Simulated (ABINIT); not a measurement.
# NbB₂: zone-centre modes as displacements

NbB₂, hexagonal, space group P6/mmm (No. 191), with a = 3.106 Å and c = 3.336 Å. Drawn is one of the zone-centre modes. The arrows give direction and relative size of each atom's displacement. Modes computed with PBE in ABINIT (a plane-wave cutoff of 816 eV and 9 × 9 × 8 k-points), at the computed lattice constants.

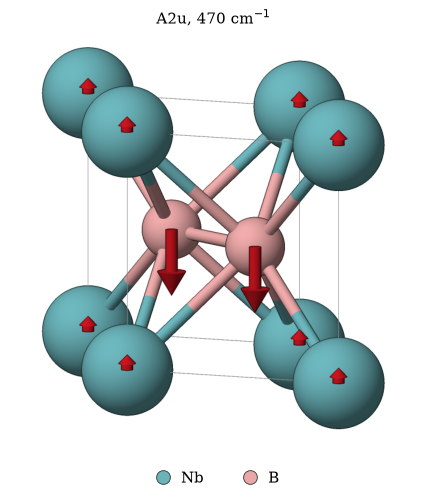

The A2u mode at 470 cm⁻¹: B has 81 % of the kinetic energy.

Measured cost of this study's runs, whether or not they are used above (ABINIT, PBE, NbB2, 3 atoms, k-mesh 9×9×8, cutoff 30 Ha), on shared hosts:

| run | hardware | wall time |
| --- | --- | --- |
| single point | 4 MPI ranks of Intel Xeon Platinum 8259CL at 2.50GHz (Skylake/Cascade Lake) | 29 s |
| zone-centre linear response | 4 MPI ranks of Intel Xeon Platinum 8259CL at 2.50GHz (Skylake/Cascade Lake) | 2.4 min |
| zone-centre analysis | 1 thread of Intel Xeon Platinum 8259CL at 2.50GHz (Skylake/Cascade Lake) | 0.79 s |

Each time is that of one step. Some steps read the files of earlier runs, which need not all be listed here.
